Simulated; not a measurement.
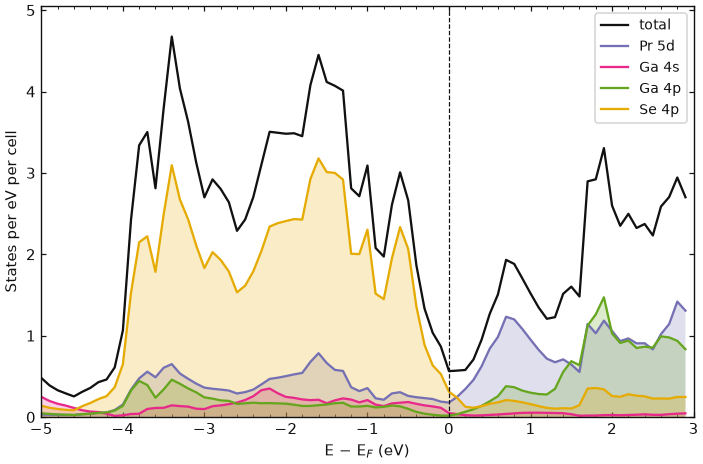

Density of states. Energies are counted from the Fermi level. The partial curves are projected on Löwdin-orthogonalised atomic shells.

System: PrGaSe2, space group P4/mmm (No. 123), 4 atoms in the cell.

```
Pr Ga Se
1.0
     3.73022    0.00000    0.00000
     0.00000    3.73022    0.00000
     0.00000    0.00000    7.24838
Pr Ga Se
1 1 2
Direct
  0.00000 0.00000 0.50000
  0.00000 0.00000 0.00000
  0.50000 0.50000 0.26653
  0.50000 0.50000 0.73347
```

DFT PBE, scalar-relativistic, plane waves, PAW; 4f electrons in the core of a trivalent norm-conserving potential, no spin polarisation, 12×12×8 k mesh, 660 eV cutoff, Gaussian smearing of 0.1 eV.

> What is the density of states at the Fermi level?

It is a metal. The density of states at the Fermi level isn't well fixed here: it changes fast, and within 0.3 eV it runs from 0.56 to 1.3 per eV and cell.

> What carries the states at the Fermi level?

By projected weight, the states within 0.3 eV of the Fermi level are Se 4p (55 %) and Pr 5d (30 %).

The open f shell carries no moment in this run, so this isn't likely the ground state. The structure is an invented one, so it need not be a known or stable phase. Spin-orbit coupling is left out, which matters for Pr.

Run time: the PBE single point behind this (4 atoms in its input) took 1.8 min of wall time on one thread of Arm Neoverse V2, with a peak memory of 1.2 GiB. The command was `dft run input.yaml --threads 1 --pin off --max-ram 2560MiB --backend cpu --events-out ev --progress --plain --runs-dir out`. The host was shared with other jobs. The program was a development build.
